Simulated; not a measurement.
**Run report: WS₂O₂ (charge −2), single-point calculation**

WS₂O₂, charge −2, computed with RHF, rpa/def2-SVP.

The geometry comes from this level: PBE-D4/def2-SVPD.

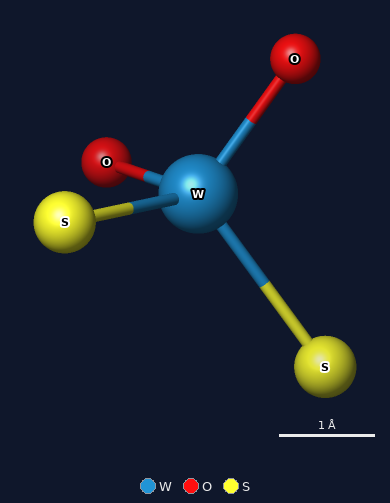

Fig. 1: The input geometry (ball-and-stick view, seen at a tilt). Sticks mark near contacts. Bond lengths as drawn: O–W 1.78 Å and S–W 2.29 Å.

**Summary**

| quantity | value |
| --- | --- |
| outcome | converged |
| total energy | −27535.0733 eV |
| mean-field energy | −27507.8229 eV |
| SCF solution under orbital rotations | stable |
| hardware | 4 threads of Arm Neoverse V1, 95 GiB of memory available, shared host |
| wall time | 1.9 s (CPU time 4.8 s) |
| peak memory | 0.17 GiB |

A multiply charged ion in the gas phase: its levels are not those in solution or in a crystal.

**Input**
```yaml
crystal:
  periodic: [false, false, false]
  atoms:
    - {symbol: W, position_ang: [0.072508, -0.000271, 0.050645]}
    - {symbol: O, position_ang: [0.113942, -0.016097, 1.825113]}
    - {symbol: O, position_ang: [1.752773, 0.007712, -0.521498]}
    - {symbol: S, position_ang: [-0.972880, 1.911467, -0.660377]}
    - {symbol: S, position_ang: [-0.966344, -1.902811, -0.693883]}
basis:
  gaussian: {orbitals: def2-SVP}
total_charge: -2
hamiltonian: {xc: {name: HF}}
correlation: {method: rpa}
scf: {omitted_lower_state_checks: [starts]}
```

Launched with:
```bash
dft run in.yaml --threads 4 --pin off --events-out ev --progress --plain --max-ram 3916MiB
```

**The program's output**
```
Functional definition: HF
  name "HF"
  cite "Fock, Z. Phys. 61, 126 (1930) doi:10.1007/BF01340294"
  parent pbe
  exchange = exact_x
  correlation = 0
these checks for a lower state are left out or cut short: starts
885 factors; integrals over basis functions are off by at most 1.0e-3 eV
mean field evaluation 1: about -27495.7793 eV, gradient 6.8e1 eV
mean field evaluation 2: about -27496.1527 eV, gradient 6.9e1 eV
mean field evaluation 4: about -27507.7198 eV, gradient 3.6e0 eV
mean field evaluation 8: about -27507.8190 eV, gradient 9.5e-1 eV
mean field evaluation 16: about -27507.8229 eV, gradient 2.0e-6 eV
mean field -27507.82288165 eV, -1010.8938454287 hartree, gradient 2.0e-6 eV, S^2 0.000000; 0 other end points of the search recorded, 0 dependent functions left out
12 core orbitals not correlated: weight in the atoms' cores, before any rotation towards them, 1.000 or more for the frozen orbitals, at most 0.000 for the correlated occupied ones
reference -27507.82288165 eV, -1010.8938454287 hartree; 20, 20 occupied and 64, 64 virtual orbitals, 885 factors
Total energy: -27535.07327527 eV, -1011.8952789233 hartree
Checks for a lower state left out: starts
```
